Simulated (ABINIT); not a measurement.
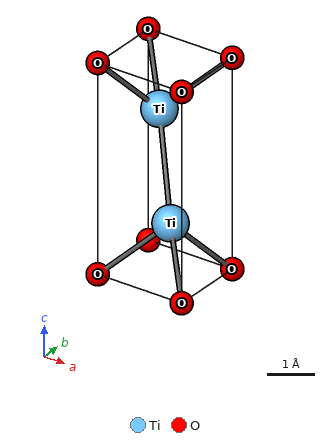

**Figure 1.** The input geometry (ball-and-stick view of the cell of the calculation, seen slightly off an axis). An atom can appear more than once, as a periodic image.

Single-point calculation of Ti2O

System: Ti2O (P-3m1, 3 atoms in the cell).
Method: Kohn-Sham DFT of a periodic cell, LDA, PseudoDojo NC SR LDA v0.4.1 standard, no spin polarisation (ABINIT 10.8.3).

The structure derives from an entry of the Crystallography Open Database.

Input
```
pp_dirpath "./"
pseudos "Ti.upf, O.upf"

acell 3*1.0 Angstrom
rprim
     2.9194000000     0.0000000000     0.0000000000
    -1.4597000000     2.5282745638     0.0000000000
     0.0000000000     0.0000000000     4.7130000000
ntypat 2
znucl 22 8
natom 3
typat 1 1 2
xred
     0.3333333333     0.6666666667     0.7212600000
     0.6666666667     0.3333333333     0.2787400000
     0.0000000000     0.0000000000     0.0000000000

ecut 35.0

kptopt 1
ngkpt 8 8 4
nshiftk 1
shiftk 0.0 0.0 0.0

ixc 7

nband 19
occopt 3
tsmear 0.00183747

nstep 100
tolvrs 1.0e-10

iomode 3
prtwf 0
prteig 0
prtebands 0
enunit 1
prtden 1
prtvha 1
prtvclmb 1
prtpot 1
prtelf 1
```

Hardware: 4 threads of Intel Xeon (Granite Rapids), 64 GiB of memory available, shared host.

Command:
```bash
mpirun --bind-to none -np 4 abinit run.abi > log 2>&1
```

What the program printed
```
.Version 10.8.3 of ABINIT
 Symmetries : space group P-3 m 1 (#164); Bravais hP (primitive hexag.)
================================================================================
 Values of the parameters that define the memory need of the present run
     intxc =       0    ionmov =       0      iscf =       7    lmnmax =       6
     lnmax =       6     mgfft =      48  mpssoang =       3    mqgrid =    3001
     natom =       3  nloc_mem =       1    nspden =       1   nspinor =       1
    nsppol =       1      nsym =      12    n1xccc =    2501    ntypat =       2
    occopt =       3   xclevel =       1
       mpw =        2352          nfft =       43200          nkpt =          35
================================================================================
================================================================================

--------------------------------------------------------------------------------
------------- Echo of variables that govern the present computation ------------
--------------------------------------------------------------------------------
 -outvars: echo values of preprocessed input variables --------
            acell      1.8897261259E+00  1.8897261259E+00  1.8897261259E+00 Bohr
              amu      4.78800000E+01  1.59994000E+01
             ecut      3.50000000E+01 Hartree
           enunit           1
              ixc           7
         kptrlatt        8    0    0      0    8    0      0    0    4
          kptrlen      3.56251169E+01
            natom           3
            nband          19
            ngfft          30      30      48
             nkpt          35
            nstep         100
             nsym          12
           ntypat           2
           occopt           3
        prtebands           0
           prteig           0
           prtelf           1
           prtpot           1
         prtvclmb           1
           prtvha           1
            prtwf           0
            rprim      2.9194000000E+00  0.0000000000E+00  0.0000000000E+00
                      -1.4597000000E+00  2.5282745638E+00  0.0000000000E+00
                       0.0000000000E+00  0.0000000000E+00  4.7130000000E+00
          spgroup         164
           tolvrs      1.00000000E-10
           tsmear      1.83747000E-03 Hartree
            typat      1  1  2
           xangst     -4.3237094227E-17  1.6855163759E+00  3.3992983800E+00
                       1.4597000000E+00  8.4275818793E-01  1.3137016200E+00
                       0.0000000000E+00  0.0000000000E+00  0.0000000000E+00
            xcart     -8.1706266570E-17  3.1851643311E+00  6.4237429584E+00
                       2.7584332260E+00  1.5925821656E+00  2.4825362730E+00
                       0.0000000000E+00  0.0000000000E+00  0.0000000000E+00
             xred      3.3333333333E-01  6.6666666667E-01  7.2126000000E-01
                       6.6666666667E-01  3.3333333333E-01  2.7874000000E-01
                       0.0000000000E+00  0.0000000000E+00  0.0000000000E+00
            znucl       22.00000    8.00000

================================================================================

 chkinp: Checking input parameters for consistency.

================================================================================
== DATASET  1 ==================================================================

--- !DatasetInfo
iteration_state: {dtset: 1, }
dimensions: {natom: 3, nkpt: 35, mband: 19, nsppol: 1, nspinor: 1, nspden: 1, mpw: 2352, }
cutoff_energies: {ecut:  35.0, pawecutdg:  -1.0, }
electrons: {nelect:   3.00000000E+01, charge:   0.00000000E+00, occopt:   3.00000000E+00, tsmear:   1.83747000E-03, }
meta: {optdriver: 0, ionmov: 0, optcell: 0, iscf: 7, paral_kgb: 0, }
...

 Exchange-correlation functional for the present dataset will be:
  LDA: Perdew-Wang 92 LSD fit to Ceperley-Alder data - ixc=7
  J.P.Perdew and Y.Wang, PRB 45, 13244 (1992)

 Real(R)+Recip(G) space primitive vectors, cartesian coordinates (Bohr,Bohr^-1):
 R(1)=  5.5168665  0.0000000  0.0000000  G(1)=  0.1812623  0.1046518  0.0000000
 R(2)= -2.7584332  4.7777465  0.0000000  G(2)=  0.0000000  0.2093037  0.0000000
 R(3)=  0.0000000  0.0000000  8.9062792  G(3)=  0.0000000  0.0000000  0.1122803
 Unit cell volume ucvol=  2.3475339E+02 bohr^3
 Angles (23,13,12)=  9.00000000E+01  9.00000000E+01  1.20000000E+02 degrees

 getcut: wavevector=  0.0000  0.0000  0.0000  ngfft=  30  30  48
         ecut(hartree)=     35.000   => boxcut(ratio)=   2.02370

--- Pseudopotential description ------------------------------------------------
- pspini: atom type   1  psp file is ./Ti.upf
12 -1012 2 -1 1568                            pspcod,pspxc,lmax,lloc,mmax
     nproj     2     2     2

- pspini: atom type   2  psp file is ./O.upf
12 -1012 2 -1 926                             pspcod,pspxc,lmax,lloc,mmax
     nproj     2     2     1

   1.07888550E+03                                ecore*ucvol(ha*bohr**3)
--------------------------------------------------------------------------------

================================================================================

--- !BeginCycle
iteration_state: {dtset: 1, }
solver: {iscf: 7, nstep: 100, nline: 4, wfoptalg: 0, }
tolerances: {tolvrs: 1.00E-10, }
...

     iter   Etot(hartree)      deltaE(h)  residm     vres2
 ETOT  1  -135.12475822996    -1.351E+02 1.457E-01 3.244E+02
 ETOT  2  -134.90831597453     2.164E-01 2.979E-02 1.507E+03
 ETOT  3  -135.32635739471    -4.180E-01 1.394E-02 2.352E+01
 ETOT  4  -135.33229150929    -5.934E-03 1.147E-02 6.132E-01
 ETOT  5  -135.33270062595    -4.091E-04 1.871E-03 9.874E-01
 ETOT  6  -135.33286658919    -1.660E-04 3.025E-03 2.506E-02
 ETOT  7  -135.33288692327    -2.033E-05 1.393E-03 4.001E-03
 ETOT  8  -135.33289091535    -3.992E-06 1.722E-03 6.204E-04
 ETOT  9  -135.33289206693    -1.152E-06 1.013E-03 4.196E-04
 ETOT 10  -135.33289251185    -4.449E-07 1.271E-03 1.493E-06
 ETOT 11  -135.33289265370    -1.419E-07 6.553E-04 3.772E-05
 ETOT 12  -135.33289272248    -6.878E-08 7.916E-04 3.111E-06
 ETOT 13  -135.33289274958    -2.710E-08 3.897E-04 5.777E-06
 ETOT 14  -135.33289276359    -1.401E-08 6.160E-04 1.587E-07
 ETOT 15  -135.33289276989    -6.296E-09 2.651E-04 3.641E-07
 ETOT 16  -135.33289277309    -3.204E-09 6.285E-04 3.448E-08
 ETOT 17  -135.33289277466    -1.568E-09 2.158E-04 2.578E-08
 ETOT 18  -135.33289277546    -7.992E-10 6.039E-04 7.193E-10
 ETOT 19  -135.33289277586    -4.006E-10 1.974E-04 1.058E-09
 ETOT 20  -135.33289277608    -2.135E-10 5.444E-04 4.029E-10
 ETOT 21  -135.33289277618    -1.086E-10 1.796E-04 1.318E-10
 ETOT 22  -135.33289277623    -5.113E-11 4.628E-04 1.434E-10
 ETOT 23  -135.33289277627    -3.391E-11 1.733E-04 7.686E-11

 At SCF step   23       vres2   =  7.69E-11 < tolvrs=  1.00E-10 =>converged.

 Compute ELF
--------------------------------------------------------------------------------

 Compute kinetic energy density

 Compute gradient of the electron density
 Electron Localization Function (ELF) [min:0;max:1]
)     Maximum=    8.5665E-01  at reduced coord.    0.3333    0.6667    0.8333
)     Minimum=    4.0868E-04  at reduced coord.    0.6667    0.3333    0.2708
   Integrated=    8.4259E+01

--------------------------------------------------------------------------------
 End of ELF section

 Cartesian components of stress tensor (hartree/bohr^3)
  sigma(1 1)=  1.60399310E-04  sigma(3 2)=  0.00000000E+00
  sigma(2 2)=  1.60399310E-04  sigma(3 1)=  0.00000000E+00
  sigma(3 3)=  3.59188623E-05  sigma(2 1)=  0.00000000E+00

--- !ResultsGS
iteration_state: {dtset: 1, }
comment   : Summary of ground state results
lattice_vectors:
- [  5.5168665,   0.0000000,   0.0000000, ]
- [ -2.7584332,   4.7777465,   0.0000000, ]
- [  0.0000000,   0.0000000,   8.9062792, ]
lattice_lengths: [   5.51687,    5.51687,    8.90628, ]
lattice_angles: [ 90.000,  90.000, 120.000, ] # degrees, (23, 13, 12)
lattice_volume:   2.3475339E+02
convergence: {deltae: -3.391E-11, res2:  7.686E-11, residm:  1.733E-04, diffor: null, }
etotal    :  -1.35332893E+02
entropy   :   0.00000000E+00
fermie    :   4.28595005E-01
cartesian_stress_tensor: # hartree/bohr^3
- [  1.60399310E-04,   0.00000000E+00,   0.00000000E+00, ]
- [  0.00000000E+00,   1.60399310E-04,   0.00000000E+00, ]
- [  0.00000000E+00,   0.00000000E+00,   3.59188623E-05, ]
pressure_GPa:  -3.4983E+00
xred      :
- [  3.3333E-01,   6.6667E-01,   7.2126E-01, Ti]
- [  6.6667E-01,   3.3333E-01,   2.7874E-01, Ti]
- [  0.0000E+00,   0.0000E+00,   0.0000E+00,  O]
cartesian_forces: # hartree/bohr
- [ -1.01682315E-29,  -5.87063122E-30,   2.87833429E-02, ]
- [  8.13458524E-30,   4.69650498E-30,  -2.87833429E-02, ]
- [  2.03364631E-30,   1.17412624E-30,  -0.00000000E+00, ]
force_length_stats: {min:   2.34825249E-30, max:   2.87833429E-02, mean:   1.91888952E-02, }
...

 Integrated electronic density in atomic spheres:
 ------------------------------------------------
 Atom  Sphere_radius  Integrated_density
    1        2.00000          9.56907390
    2        2.00000          9.56907390
    3        2.00000          6.30880810
================================================================================

 ----iterations are completed or convergence reached----

 Mean square residual over all n,k,spin=   17.034E-07; max=  17.326E-05
 reduced coordinates (array xred) for    3 atoms
       0.333333333333      0.666666666667      0.721260000000
       0.666666666667      0.333333333333      0.278740000000
       0.000000000000      0.000000000000      0.000000000000
 rms dE/dt=  1.2085E-01; max dE/dt=  2.5635E-01; dE/dt below (all hartree)
    1       0.000000000000      0.000000000000     -0.256352488751
    2      -0.000000000000      0.000000000000      0.256352488751
    3       0.000000000000      0.000000000000      0.000000000000

 cartesian coordinates (angstrom) at end:
    1     -0.00000000000000     1.68551637586667     3.39929838000000
    2      1.45970000000000     0.84275818793333     1.31370162000000
    3      0.00000000000000     0.00000000000000     0.00000000000000

 cartesian forces (hartree/bohr) at end:
    1     -0.00000000000000    -0.00000000000000     0.02878334286294
    2      0.00000000000000     0.00000000000000    -0.02878334286294
    3      0.00000000000000     0.00000000000000    -0.00000000000000
 frms,max,avg= 1.3568598E-02 2.8783343E-02   0.000E+00  0.000E+00  0.000E+00 h/b

 cartesian forces (eV/Angstrom) at end:
    1     -0.00000000000000    -0.00000000000000     1.48009899989592
    2      0.00000000000000     0.00000000000000    -1.48009899989592
    3      0.00000000000000     0.00000000000000    -0.00000000000000
 frms,max,avg= 6.9772536E-01 1.4800990E+00   0.000E+00  0.000E+00  0.000E+00 e/A
 length scales=  1.889726125908  1.889726125908  1.889726125908 bohr
              =  1.000000000000  1.000000000000  1.000000000000 angstroms
 Fermi (or HOMO) energy (eV) =  11.66266   Average Vxc (eV)= -13.00948
 Eigenvalues (   eV  ) for nkpt=  35  k points:
 kpt#   1, nband= 19, wtk=  0.00391, kpt=  0.0000  0.0000  0.0000 (reduced coord)
 -44.92887  -44.73786  -21.99360  -21.19354  -21.19354  -21.07750  -21.06411  -21.06411
  -9.07351    4.00797    5.85745    5.85745    8.00769   11.20540   11.97883   12.05446
  12.05447   12.54831   12.55577
 prteigrs : prtvol=0 or 1, do not print more k-points.

--- !EnergyTerms
iteration_state     : {dtset: 1, }
comment             : Components of total free energy in Hartree
kinetic             :  5.81911841018818E+01
hartree             :  2.45499829680178E+01
xc                  : -2.15034092432585E+01
Ewald energy        : -1.04675124254682E+02
psp_core            :  4.59582492298390E+00
local_psp           : -9.44980913103817E+01
non_local_psp       : -1.99292768229961E+00
internal            : -1.35332560497738E+02
'-kT*entropy'       : -3.32278530791765E-04
total_energy        : -1.35332892776269E+02
total_energy_eV     : -3.68259561712098E+03
band_energy         : -1.33863106229711E+01
...

 Cartesian components of stress tensor (hartree/bohr^3)
  sigma(1 1)=  1.60399310E-04  sigma(3 2)=  0.00000000E+00
  sigma(2 2)=  1.60399310E-04  sigma(3 1)=  0.00000000E+00
  sigma(3 3)=  3.59188623E-05  sigma(2 1)=  0.00000000E+00

-Cartesian components of stress tensor (GPa)         [Pressure= -3.4983E+00 GPa]
- sigma(1 1)=  4.71911063E+00  sigma(3 2)=  0.00000000E+00
- sigma(2 2)=  4.71911063E+00  sigma(3 1)=  0.00000000E+00
- sigma(3 3)=  1.05676941E+00  sigma(2 1)=  0.00000000E+00

== END DATASET(S) ==============================================================
================================================================================

 -outvars: echo values of variables after computation  --------
            acell      1.8897261259E+00  1.8897261259E+00  1.8897261259E+00 Bohr
           etotal     -1.3533289278E+02
            fcart     -1.0168231544E-29 -5.8706312193E-30  2.8783342863E-02
                       8.1345852354E-30  4.6965049754E-30 -2.8783342863E-02
                       2.0336463088E-30  1.1741262439E-30 -0.0000000000E+00
            rprim      2.9194000000E+00  0.0000000000E+00  0.0000000000E+00
                      -1.4597000000E+00  2.5282745638E+00  0.0000000000E+00
                       0.0000000000E+00  0.0000000000E+00  4.7130000000E+00
           strten      1.6039931000E-04  1.6039931013E-04  3.5918862337E-05
                       0.0000000000E+00  0.0000000000E+00  0.0000000000E+00
           xangst     -4.3237094227E-17  1.6855163759E+00  3.3992983800E+00
                       1.4597000000E+00  8.4275818793E-01  1.3137016200E+00
                       0.0000000000E+00  0.0000000000E+00  0.0000000000E+00
             xred      3.3333333333E-01  6.6666666667E-01  7.2126000000E-01
                       6.6666666667E-01  3.3333333333E-01  2.7874000000E-01
                       0.0000000000E+00  0.0000000000E+00  0.0000000000E+00
 Calculation completed.
```

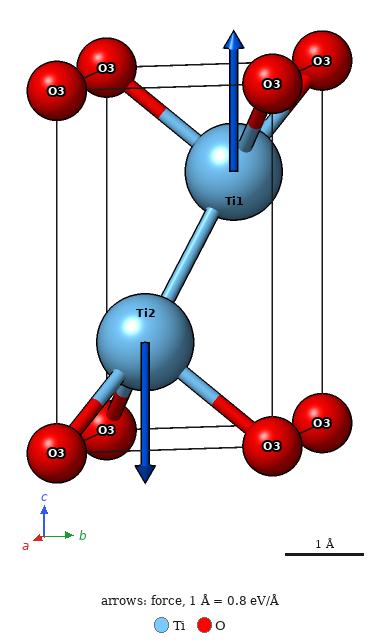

**Figure 2.** Forces on the atoms as blue arrows (ball-and-stick view of the cell of the calculation, seen slightly off an axis; atoms are numbered from 1 in the order of the input). The largest act on Ti1, Ti2 (1.48 eV/Å). The geometry is not a stationary point of this energy.

Results in brief

- outcome: converged
- space group (tolerance 0.01 Å): P-3m1 (164)
- electrons treated: 30
- free energy: −3682.5956 eV
- Fermi energy: 11.663 eV
- gap on the k-point mesh: none (metallic)
- pressure: −3.50 GPa
- largest force (length of the vector): 1.480 eV/Å
- wall time: 17 s (CPU time 69 s)
- peak memory: 0.24 GiB

Points of doubt noted for this run: cutoff too low for stress.
